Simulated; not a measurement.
**C2H8HfO2: a spread of methods and bases**

Aim: run C2H8HfO2 under a spread of inputs, and see what each costs and gives.

Program: an electronic-structure code, Gaussian basis. Level of theory: the settings change from run to run. These are calculated values, not measurements.

## (1) The molecule

The structure was relaxed beforehand with PBE0-D4 in a triple-zeta def2 set. Hf takes a core potential in def2 sets; no spin-orbit term is included.

SMILES `[CH3][Hf]([CH3])([OH])[OH]`, 13 atoms, charge 0, spin multiplicity 1.

Atoms are counted from 1 here; the program's logs count them from 0.

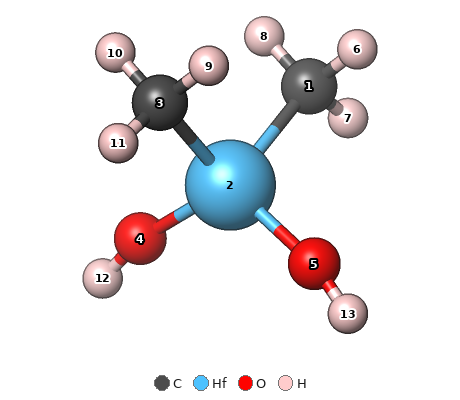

The geometry (carbon dark grey, hafnium blue, oxygen red, hydrogen pink); atoms are numbered from 1 in the order of the file.

## (2) wB97X/def2-TZVPP

Set apart from the defaults: unrestricted orbitals, atoms shaken by 0.08 Å, the search for lower states set to full.

The input, in.yaml:

```yaml
crystal:
  periodic: [false, false, false]
  atoms:
    - {symbol: C, position_ang: [-1.629346, 0.693865, 1.166412]}
    - {symbol: Hf, position_ang: [-0.194348, 0.087328, -0.428292]}
    - {symbol: C, position_ang: [1.653714, -0.719292, 0.412829]}
    - {symbol: O, position_ang: [-0.906668, -1.335781, -1.539317]}
    - {symbol: O, position_ang: [0.325760, 1.508116, -1.476194]}
    - {symbol: H, position_ang: [-1.036915, 1.476842, 1.710819]}
    - {symbol: H, position_ang: [-2.435842, 1.083592, 0.721377]}
    - {symbol: H, position_ang: [-1.746708, -0.281951, 1.722223]}
    - {symbol: H, position_ang: [2.204663, -0.054476, 1.132600]}
    - {symbol: H, position_ang: [1.423799, -1.725746, 1.114913]}
    - {symbol: H, position_ang: [2.484128, -1.194199, -0.197787]}
    - {symbol: H, position_ang: [-1.301034, -1.900721, -2.166302]}
    - {symbol: H, position_ang: [0.688932, 2.115080, -2.331806]}
basis:
  gaussian: {orbitals: def2-TZVPP}
magnetization: {spin_polarized: true, initial_magnetization: 0}
hamiltonian: {xc: {name: wB97X}}
scf: {lower_state_search: full}
output: {forces: true}
```

Command:

```console
$ dft run in.yaml --threads 4 --pin off --events-out ev --progress --plain --max-ram 11315MiB
```

What it wrote:

```text
Functional definition: wB97X
  name "wB97X"
  cite "Chai & Head-Gordon, J. Chem. Phys. 128, 084106 (2008) doi:10.1063/1.2834918"
  cite "Becke, J. Chem. Phys. 107, 8554 (1997) doi:10.1063/1.475007"
  parameter omega = 0.3/bohr
  parameter cx = 0.157706
  parameter cx1 = 0.726479
  parameter cx2 = 1.04760
  parameter cx3 = -5.70635
  parameter cx4 = 13.2794
  parameter css1 = -4.33879
  parameter css2 = 18.2308
  parameter css3 = -31.7430
  parameter css4 = 17.2901
  parameter cos1 = 2.37031
  parameter cos2 = -11.3995
  parameter cos3 = 6.58405
  parameter cos4 = -3.78132
  # The coefficients of nought are those of the uniform gas.
  exchange = spin_sum(e_x_unif_sr(omega)*poly(b97_u_x, 1 - cx, cx1, cx2, cx3, cx4)) + cx*exact_x_sr(omega)
      + exact_x_lr(omega)
  correlation = spin_sum(e_c_pw_same_spin*poly(b97_u_same, 1, css1, css2, css3, css4))
      + integral(e_c_pw_opposite_spin*poly(b97_u_opposite, 1, cos1, cos2, cos3, cos4))
1492 factors; their error is unknown
393 factors; integrals over basis functions are off by at most 9.6e-6 eV
mean field evaluation 1: about -7595.3682 eV, gradient 6.3e1 eV
mean field evaluation 2: about -7591.5283 eV, gradient 7.3e1 eV
mean field evaluation 4: about -7609.6281 eV, gradient 2.0e0 eV
mean field evaluation 8: about -7609.6416 eV, gradient 1.3e-1 eV
mean field evaluation 16: about -7609.6402 eV, gradient 2.6e-4 eV
mean field evaluation 32: about -7609.6046 eV, gradient 1.6e0 eV
mean field evaluation 64: about -7609.6402 eV, gradient 3.3e-3 eV
mean field evaluation 96: about -7609.2356 eV, gradient 8.1e0 eV
mean field evaluation 128: about -7609.6402 eV, gradient 8.6e-3 eV
mean field -7609.64022589 eV, -279.6491203022 hartree, gradient 6.6e-5 eV, S^2 0.000000; 5 other end points of the search recorded, 0 dependent functions left out
the calculation of the forces begins
reference -7609.64018488 eV, -279.6491187949 hartree; 24, 24 occupied and 268, 268 virtual orbitals, 1492 factors
Total energy: -7609.64018488 eV, -279.6491187949 hartree
Atom 0 at    -1.629346     0.693865     1.166412 Å, force     4.360805    -1.747347     1.676845 eV/Å
Atom 1 at    -0.194348     0.087328    -0.428292 Å, force    -0.704214    -2.428289     0.021544 eV/Å
Atom 2 at     1.653714    -0.719292     0.412829 Å, force     1.781435    -3.178377     2.446444 eV/Å
Atom 3 at    -0.906668    -1.335781    -1.539317 Å, force     0.343234     0.798373     0.974327 eV/Å
Atom 4 at     0.325760     1.508116    -1.476194 Å, force     2.390035     5.097617    -5.477162 eV/Å
Atom 5 at    -1.036915     1.476842     1.710819 Å, force    -0.794499    -0.735438     0.048281 eV/Å
Atom 6 at    -2.435842     1.083592     0.721377 Å, force    -3.510828     1.352964    -1.144135 eV/Å
Atom 7 at    -1.746708    -0.281951     1.722223 Å, force    -0.305401     1.327014    -0.165913 eV/Å
Atom 8 at     2.204663    -0.054476     1.132600 Å, force    -0.498367    -0.351756    -0.520756 eV/Å
Atom 9 at     1.423799    -1.725746     1.114913 Å, force     0.148413     2.578652    -1.553561 eV/Å
Atom 10 at     2.484128    -1.194199    -0.197787 Å, force    -0.992519     0.835647     0.179190 eV/Å
Atom 11 at    -1.301034    -1.900721    -2.166302 Å, force    -0.418081    -0.605892    -0.690693 eV/Å
Atom 12 at     0.688932     2.115080    -2.331806 Å, force    -1.800014    -2.943169     4.205586 eV/Å
Dipole moment:     0.029984     0.134166    -0.507353 e Å
```

It took 64 s on 4 threads of Arm Neoverse V1, shared host; peak memory 1.5 GiB.

Largest force 7.855 eV/Å, dipole 2.52 D, ⟨S²⟩ 0.000.

## (3) PBE0-DH/def2-TZVP

This run has unrestricted orbitals, a grid of angular degree 47, high accuracy, the search for lower states set to full.

The input, in.yaml:

```yaml
crystal:
  periodic: [false, false, false]
  atoms:
    - {symbol: C, position_ang: [-1.446664, 0.665277, 1.123466]}
    - {symbol: Hf, position_ang: [-0.092976, 0.038427, -0.533285]}
    - {symbol: C, position_ang: [1.722978, -0.780755, 0.467529]}
    - {symbol: O, position_ang: [-0.943900, -1.391732, -1.492466]}
    - {symbol: O, position_ang: [0.421443, 1.608671, -1.512442]}
    - {symbol: H, position_ang: [-0.962889, 1.417306, 1.758825]}
    - {symbol: H, position_ang: [-2.389646, 1.098677, 0.771470]}
    - {symbol: H, position_ang: [-1.702322, -0.188343, 1.763176]}
    - {symbol: H, position_ang: [2.194139, -0.021054, 1.103327]}
    - {symbol: H, position_ang: [1.464257, -1.631046, 1.110312]}
    - {symbol: H, position_ang: [2.485893, -1.129640, -0.237681]}
    - {symbol: H, position_ang: [-1.337233, -1.957323, -2.148169]}
    - {symbol: H, position_ang: [0.586930, 2.271536, -2.174074]}
basis:
  gaussian: {orbitals: def2-TZVP, final_grid: {core_spheres: 20, valence_spheres: 16, degree: 47}}
magnetization: {spin_polarized: true, initial_magnetization: 0}
hamiltonian: {xc: {name: PBE0-DH}}
accuracy: high
scf: {lower_state_search: full}
output: {forces: true}
```

Same command.

What it wrote:

```text
Functional definition: PBE0-DH
  name "PBE0-DH"
  cite "Brémond & Adamo, J. Chem. Phys. 135, 024106 (2011) doi:10.1063/1.3604569"
  cite "Perdew, Burke & Ernzerhof, Phys. Rev. Lett. 77, 3865 (1996) doi:10.1103/PhysRevLett.77.3865"
  parameter a = 1/2
  parameter c = 1/8
  exchange = (1 - a)*pbe_x + a*exact_x
  correlation = (1 - c)*pbe_c + c*(mp2_os + mp2_ss)
3950 factors; integrals over basis functions are off by at most 1.2e-6 eV
mean field evaluation 1: about -7583.6879 eV, gradient 6.3e1 eV
mean field evaluation 2: about -7583.7547 eV, gradient 6.3e1 eV
mean field evaluation 4: about -7598.1073 eV, gradient 1.1e1 eV
mean field evaluation 8: about -7598.5786 eV, gradient 7.1e-1 eV
mean field evaluation 16: about -7598.5808 eV, gradient 1.1e-4 eV
mean field evaluation 32: about -7528.7594 eV, gradient 1.1e2 eV
mean field evaluation 64: about -7576.9776 eV, gradient 7.4e1 eV
mean field evaluation 96: about -7598.2301 eV, gradient 6.5e0 eV
mean field evaluation 128: about -7598.0801 eV, gradient 8.1e0 eV
mean field evaluation 160: about -7598.4590 eV, gradient 2.8e0 eV
mean field -7598.58082380 eV, -279.2426947716 hartree, gradient 2.4e-8 eV, S^2 0.000000; 5 other end points of the search recorded, 0 dependent functions left out
4 core orbitals not correlated: weight in the atoms' cores, before any rotation towards them, 1.000 or more for the frozen orbitals, at most 0.000 for the correlated occupied ones
reference -7598.58082630 eV, -279.2426948635 hartree; 20, 20 occupied and 188, 188 virtual orbitals, 3950 factors
second order -37.33601184 eV of doubles, -0.00000000 eV of singles
the calculation of the forces begins
Total energy: -7603.24782778 eV, -279.4142040045 hartree
Atom 0 at    -1.446664     0.665277     1.123466 Å, force    -0.053414     0.024389     0.069609 eV/Å
Atom 1 at    -0.092976     0.038427    -0.533285 Å, force    -0.005353     0.002047    -0.040333 eV/Å
Atom 2 at     1.722978    -0.780755     0.467529 Å, force     0.074569    -0.030887     0.041992 eV/Å
Atom 3 at    -0.943900    -1.391732    -1.492466 Å, force    -0.042040    -0.039469    -0.116256 eV/Å
Atom 4 at     0.421443     1.608671    -1.512442 Å, force     0.001515     0.057802    -0.115896 eV/Å
Atom 5 at    -0.962889     1.417306     1.758825 Å, force    -0.052923    -0.074943    -0.058828 eV/Å
Atom 6 at    -2.389646     1.098677     0.771470 Å, force     0.091332    -0.042143     0.037179 eV/Å
Atom 7 at    -1.702322    -0.188343     1.763176 Å, force     0.022925     0.089342    -0.059953 eV/Å
Atom 8 at     2.194139    -0.021054     1.103327 Å, force    -0.043670    -0.081101    -0.061909 eV/Å
Atom 9 at     1.464257    -1.631046     1.110312 Å, force     0.031367     0.082951    -0.060303 eV/Å
Atom 10 at     2.485893    -1.129640    -0.237681 Å, force    -0.074688     0.034055     0.072306 eV/Å
Atom 11 at    -1.337233    -1.957323    -2.148169 Å, force     0.081633     0.113077     0.145743 eV/Å
Atom 12 at     0.586930     2.271536    -2.174074 Å, force    -0.031252    -0.135118     0.146649 eV/Å
Dipole moment:    -0.088243     0.037767    -0.509209 e Å
```

Run time: 1.8 min. Hardware: 4 threads of Arm Neoverse V1, shared host; peak memory 1.8 GiB.

Largest force 0.202 eV/Å, dipole 2.49 D, ⟨S²⟩ 0.000.

## (4) r2SCANh/def2-mTZVP

Set apart from the defaults: charge -1, multiplicity 2, atoms shaken by 0.15 Å, high accuracy.

The input, in.yaml:

```yaml
crystal:
  periodic: [false, false, false]
  atoms:
    - {symbol: C, position_ang: [-1.230652, 0.879806, 1.124368]}
    - {symbol: Hf, position_ang: [-0.325981, 0.351295, -0.794050]}
    - {symbol: C, position_ang: [1.708127, -0.886309, 0.442159]}
    - {symbol: O, position_ang: [-0.817117, -1.482681, -1.500939]}
    - {symbol: O, position_ang: [0.402593, 1.549074, -1.348326]}
    - {symbol: H, position_ang: [-1.087215, 1.368225, 2.027787]}
    - {symbol: H, position_ang: [-2.221199, 1.078457, 0.685103]}
    - {symbol: H, position_ang: [-1.914475, -0.210898, 1.488856]}
    - {symbol: H, position_ang: [2.299535, 0.021004, 1.371831]}
    - {symbol: H, position_ang: [1.466297, -1.491318, 1.215119]}
    - {symbol: H, position_ang: [2.515841, -1.222476, -0.264409]}
    - {symbol: H, position_ang: [-1.615725, -1.957586, -2.035827]}
    - {symbol: H, position_ang: [0.900839, 2.299831, -2.012706]}
basis:
  gaussian: {orbitals: def2-mTZVP}
total_charge: -1
magnetization: {spin_polarized: true, initial_magnetization: 1}
hamiltonian: {xc: {name: r2SCANh}}
accuracy: high
```

Same command.

What it wrote:

```text
Functional definition: r2SCANh
  name "r2SCANh"
  cite "Bursch, Neugebauer, Ehlert & Grimme, J. Chem. Phys. 156, 134105 (2022) doi:10.1063/5.0086040"
  cite "Furness, Kaplan, Ning, Perdew & Sun, J. Phys. Chem. Lett. 11, 8208 (2020) doi:10.1021/acs.jpclett.0c02405"
  cite "Furness, Kaplan, Ning, Perdew & Sun, J. Phys. Chem. Lett. 11, 9248 (2020) doi:10.1021/acs.jpclett.0c03077"
  parent r2scan
  parameter a = 0.1
  parameter k0 = 0.174
  parameter k1 = 0.065
  parameter a1 = 4.9479
  exchange = (1 - a)*r2scan_x(k0 = k0, k1 = k1, a1 = a1) + a*exact_x
  correlation = r2scan_c
3051 factors; integrals over basis functions are off by at most 7.1e-8 eV
mean field evaluation 1: about -7581.8753 eV, gradient 5.9e1 eV
mean field evaluation 2: about -7526.9901 eV, gradient 1.1e2 eV
mean field evaluation 4: about -7597.1983 eV, gradient 1.0e1 eV
mean field evaluation 8: about -7597.7345 eV, gradient 6.7e-1 eV
mean field evaluation 16: about -7597.7381 eV, gradient 2.8e-2 eV
mean field evaluation 32: about -7597.7419 eV, gradient 2.9e-8 eV
mean field -7597.74192319 eV, -279.2118657427 hartree, gradient 1.9e-8 eV, S^2 0.753295; 3 other end points of the search recorded, 0 dependent functions left out
reference -7597.74193090 eV, -279.2118660262 hartree; 25, 24 occupied and 121, 122 virtual orbitals, 3051 factors
Total energy: -7597.74193090 eV, -279.2118660262 hartree
```

It took 48 s on 4 threads of Arm Neoverse V1, shared host; peak memory 1.3 GiB.

⟨S²⟩ 0.753.

## (5) B2PLYP/def2-mTZVPP

Set apart from the defaults: the search for lower states set to off.

The input, in.yaml:

```yaml
crystal:
  periodic: [false, false, false]
  atoms:
    - {symbol: C, position_ang: [-1.446664, 0.665277, 1.123466]}
    - {symbol: Hf, position_ang: [-0.092976, 0.038427, -0.533285]}
    - {symbol: C, position_ang: [1.722978, -0.780755, 0.467529]}
    - {symbol: O, position_ang: [-0.943900, -1.391732, -1.492466]}
    - {symbol: O, position_ang: [0.421443, 1.608671, -1.512442]}
    - {symbol: H, position_ang: [-0.962889, 1.417306, 1.758825]}
    - {symbol: H, position_ang: [-2.389646, 1.098677, 0.771470]}
    - {symbol: H, position_ang: [-1.702322, -0.188343, 1.763176]}
    - {symbol: H, position_ang: [2.194139, -0.021054, 1.103327]}
    - {symbol: H, position_ang: [1.464257, -1.631046, 1.110312]}
    - {symbol: H, position_ang: [2.485893, -1.129640, -0.237681]}
    - {symbol: H, position_ang: [-1.337233, -1.957323, -2.148169]}
    - {symbol: H, position_ang: [0.586930, 2.271536, -2.174074]}
basis:
  gaussian: {orbitals: def2-mTZVPP}
hamiltonian: {xc: {name: B2PLYP}}
scf: {lower_state_search: off}
```

Same command.

What it wrote:

```text
Functional definition: B2PLYP
  name "B2PLYP"
  cite "Grimme, J. Chem. Phys. 124, 034108 (2006) doi:10.1063/1.2148954"
  cite "Becke, Phys. Rev. A 38, 3098 (1988) doi:10.1103/PhysRevA.38.3098"
  cite "Lee, Yang & Parr, Phys. Rev. B 37, 785 (1988) doi:10.1103/PhysRevB.37.785"
  parameter a = 0.53
  parameter c = 0.27
  exchange = (1 - a)*b88_x + a*exact_x
  correlation = (1 - c)*lyp_c + c*(mp2_os + mp2_ss)
these checks for a lower state are left out or cut short: stability, starts, cluster_reference, orbital_swaps, neighbouring_geometries, increment
1582 factors; integrals over basis functions are off by at most 1.2e-3 eV
mean field evaluation 1: about -7579.6738 eV, gradient 8.6e1 eV
mean field evaluation 2: about -7579.6944 eV, gradient 8.6e1 eV
mean field evaluation 4: about -7592.7056 eV, gradient 1.4e1 eV
mean field evaluation 8: about -7593.0806 eV, gradient 7.7e-1 eV
mean field evaluation 16: about -7593.0821 eV, gradient 2.4e-4 eV
mean field -7593.08206874 eV, -279.0406192504 hartree, gradient 6.2e-6 eV, S^2 0.000000; 0 other end points of the search recorded, 0 dependent functions left out
4 core orbitals not correlated: weight in the atoms' cores, before any rotation towards them, 1.000 or more for the frozen orbitals, at most 0.000 for the correlated occupied ones
reference -7593.08225188 eV, -279.0406259805 hartree; 20, 20 occupied and 138, 138 virtual orbitals, 1582 factors
second order -33.03025500 eV of doubles, -0.00000000 eV of singles
Total energy: -7602.00042073 eV, -279.3683626407 hartree
Checks for a lower state left out: stability, starts, cluster_reference, orbital_swaps, neighbouring_geometries, increment
```

It took 2.2 s on 4 threads of Arm Neoverse V1, shared host; peak memory 0.35 GiB.

## (6) r2SCAN/def2-SVPD

Options: the search for lower states set to full.

Edit in.yaml of step 5 so:

```diff
@@ -17,4 +17,5 @@
 basis:
-  gaussian: {orbitals: def2-mTZVPP}
-hamiltonian: {xc: {name: B2PLYP}}
-scf: {lower_state_search: off}
+  gaussian: {orbitals: def2-SVPD}
+hamiltonian: {xc: {name: r2SCAN}}
+scf: {lower_state_search: full}
+output: {forces: true}
```

Same command.

What it wrote:

```text
Functional definition: r2SCAN
  name "r2SCAN"
  cite "Furness, Kaplan, Ning, Perdew & Sun, J. Phys. Chem. Lett. 11, 8208 (2020) doi:10.1021/acs.jpclett.0c02405"
  cite "Furness, Kaplan, Ning, Perdew & Sun, J. Phys. Chem. Lett. 11, 9248 (2020) doi:10.1021/acs.jpclett.0c03077"
  parent r2scan
  parameter k0 = 0.174
  parameter k1 = 0.065
  parameter a1 = 4.9479
  exchange = r2scan_x(k0 = k0, k1 = k1, a1 = a1)
  correlation = r2scan_c
1540 factors; their error is unknown
mean field evaluation 1: about -7577.4047 eV, gradient 1.1e2 eV
mean field evaluation 2: about -7479.1563 eV, gradient 2.3e2 eV
mean field evaluation 4: about -7601.2924 eV, gradient 1.6e1 eV
mean field evaluation 8: about -7601.8995 eV, gradient 2.8e-1 eV
mean field evaluation 16: about -7601.8028 eV, gradient 1.4e-3 eV
mean field evaluation 32: about -7556.1269 eV, gradient 7.1e1 eV
mean field evaluation 64: about -7601.8028 eV, gradient 3.9e-3 eV
mean field evaluation 96: about -7584.1531 eV, gradient 9.1e1 eV
mean field -7601.80284007 eV, -279.3611016857 hartree, gradient 2.1e-5 eV, S^2 0.000000; 3 other end points of the search recorded, 0 dependent functions left out
the calculation of the forces begins
reference -7601.80286120 eV, -279.3611024621 hartree; 24, 24 occupied and 161, 161 virtual orbitals, 1540 factors
Total energy: -7601.80286120 eV, -279.3611024621 hartree
Atom 0 at    -1.446664     0.665277     1.123466 Å, force     0.183854    -0.085816    -0.236141 eV/Å
Atom 1 at    -0.092976     0.038427    -0.533285 Å, force     0.085381    -0.035881     0.483011 eV/Å
Atom 2 at     1.722978    -0.780755     0.467529 Å, force    -0.248839     0.114976    -0.147805 eV/Å
Atom 3 at    -0.943900    -1.391732    -1.492466 Å, force    -0.123302    -0.222770    -0.104352 eV/Å
Atom 4 at     0.421443     1.608671    -1.512442 Å, force     0.086239     0.239223    -0.107311 eV/Å
Atom 5 at    -0.962889     1.417306     1.758825 Å, force     0.109304     0.186303     0.164852 eV/Å
Atom 6 at    -2.389646     1.098677     0.771470 Å, force    -0.235535     0.108112    -0.068619 eV/Å
Atom 7 at    -1.702322    -0.188343     1.763176 Å, force    -0.069648    -0.202698     0.165440 eV/Å
Atom 8 at     2.194139    -0.021054     1.103327 Å, force     0.124433     0.178018     0.159798 eV/Å
Atom 9 at     1.464257    -1.631046     1.110312 Å, force    -0.052009    -0.212745     0.164014 eV/Å
Atom 10 at     2.485893    -1.129640    -0.237681 Å, force     0.195112    -0.089276    -0.156987 eV/Å
Atom 11 at    -1.337233    -1.957323    -2.148169 Å, force    -0.108763    -0.167301    -0.156885 eV/Å
Atom 12 at     0.586930     2.271536    -2.174074 Å, force     0.053773     0.189855    -0.159016 eV/Å
Dipole moment:    -0.077671     0.033329    -0.448477 e Å
```

It took 15 s on 4 threads of Arm Neoverse V1, shared host; peak memory 0.56 GiB.

Largest force 0.492 eV/Å, dipole 2.19 D.

## (7) B97/def2-mTZVP

This run has charge +1, multiplicity 2.

Edit in.yaml of step 6 so:

```diff
@@ -17,5 +17,5 @@
 basis:
-  gaussian: {orbitals: def2-SVPD}
-hamiltonian: {xc: {name: r2SCAN}}
-scf: {lower_state_search: full}
-output: {forces: true}
+  gaussian: {orbitals: def2-mTZVP}
+total_charge: 1
+magnetization: {spin_polarized: true, initial_magnetization: 1}
+hamiltonian: {xc: {name: B97}}
```

Launched as before.

What it wrote:

```text
Functional definition: B97
  name "B97"
  cite "Becke, J. Chem. Phys. 107, 8554 (1997) doi:10.1063/1.475007"
  parameter cx = 0.1943
  parameter cx0 = 0.8094
  parameter cx1 = 0.5073
  parameter cx2 = 0.7481
  parameter css0 = 0.1737
  parameter css1 = 2.3487
  parameter css2 = -2.4868
  parameter cos0 = 0.9454
  parameter cos1 = 0.7471
  parameter cos2 = -4.5961
  exchange = spin_sum(e_x_unif_s*poly(b97_u_x, cx0, cx1, cx2)) + cx*exact_x
  correlation = spin_sum(e_c_pw_same_spin*poly(b97_u_same, css0, css1, css2))
      + integral(e_c_pw_opposite_spin*poly(b97_u_opposite, cos0, cos1, cos2))
1381 factors; their error is unknown
mean field evaluation 1: about -7569.8580 eV, gradient 9.2e1 eV
mean field evaluation 2: about -7402.1289 eV, gradient 2.1e2 eV
mean field evaluation 4: about -7598.7632 eV, gradient 1.6e1 eV
mean field evaluation 8: about -7599.8663 eV, gradient 2.6e-1 eV
mean field evaluation 16: about -7599.8360 eV, gradient 1.0e-3 eV
mean field -7599.83600027 eV, -279.2888216561 hartree, gradient 4.6e-5 eV, S^2 0.756964; 0 other end points of the search recorded, 0 dependent functions left out
reference -7599.83603090 eV, -279.2888227818 hartree; 24, 23 occupied and 122, 123 virtual orbitals, 1381 factors
Total energy: -7599.83603090 eV, -279.2888227818 hartree
```

Wall time 9 s (4 threads of Arm Neoverse V1, shared host); peak memory 0.66 GiB.

⟨S²⟩ 0.757.

## (8) PBE/def2-SVP

Set apart from the defaults: D3(BJ) with three-body dispersion.

Edit in.yaml of step 7 so:

```diff
@@ -17,5 +17,3 @@
 basis:
-  gaussian: {orbitals: def2-mTZVP}
-total_charge: 1
-magnetization: {spin_polarized: true, initial_magnetization: 1}
-hamiltonian: {xc: {name: B97}}
+  gaussian: {orbitals: def2-SVP}
+hamiltonian: {xc: {name: PBE}, dispersion: d3bjatm}
```

Launched as before.

What it wrote:

```text
Functional definition: PBE
  name "PBE"
  cite "Perdew, Burke & Ernzerhof, Phys. Rev. Lett. 77, 3865 (1996) doi:10.1103/PhysRevLett.77.3865"
  parent pbe
  parameter kappa = 0.804
  parameter beta = 0.06672455060314922
  exchange = pbe_x(kappa = kappa, mu = beta*pi^2/3)
  correlation = pbe_c(beta = beta)
1380 factors; their error is unknown
mean field evaluation 1: about -7570.3945 eV, gradient 1.1e2 eV
mean field evaluation 2: about -7440.4091 eV, gradient 2.6e2 eV
mean field evaluation 4: about -7596.0979 eV, gradient 2.2e1 eV
mean field evaluation 8: about -7597.1714 eV, gradient 7.8e-2 eV
mean field evaluation 16: about -7597.0924 eV, gradient 2.1e-4 eV
mean field -7597.09244241 eV, -279.1879977642 hartree, gradient 3.7e-5 eV, S^2 0.000000; 0 other end points of the search recorded, 0 dependent functions left out
reference -7597.09252852 eV, -279.1880009288 hartree; 24, 24 occupied and 104, 104 virtual orbitals, 1380 factors
Total energy: -7597.31500164 eV, -279.1961766654 hartree
```

It took 1.4 s on 4 threads of Arm Neoverse V1, shared host.

[end of part 1 of 2]
